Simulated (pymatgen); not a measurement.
# GaS seen with X-rays and with neutrons

GaS, trigonal, space group R3̄m (No. 166), with a = 3.604 Å and c = 23.968 Å (computed by DFT). Both patterns were computed from this one structure by kinematic theory, for Cu Kα radiation (1.5418 Å) and neutrons of 1.622 Å (nuclear scattering alone). The axis d doesn’t depend on the wavelength, so lines of the same planes stand at the same place.

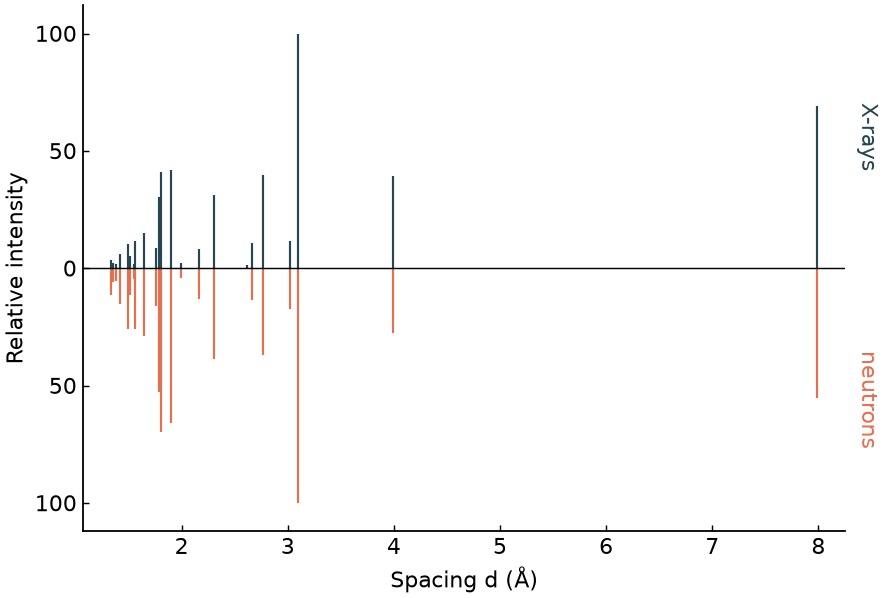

(101), at d = 3.095 Å, is the strongest line with both in the range shown. (110) goes from 41 % with X-rays to 70 % with neutrons. X-rays scatter from electrons, so Ga with 31 of them outweighs S with 16, and the atoms' scattering falls off towards small d. Neutrons scatter from nuclei, without such a fall-off, and with scattering lengths that have nothing to do with the number of electrons: 7.3 fm for Ga and 2.8 fm for S. The X-ray pattern was computed with B factors of 0.3 to 0.4 Å², the neutron pattern with B factors of 0.5 to 0.6 Å². Both patterns are scaled to their strongest line in the range shown; lines under about 2 % are missing. The run says nothing on whether this crystal structure is the stable one.

What the underlying runs cost (pymatgen, GaS), all on 1 thread of Arm Neoverse V1, shared host:

| run | wall time |
| --- | --- |
| X-ray powder pattern | 1.6 s |
| neutron powder pattern | 1.6 s |
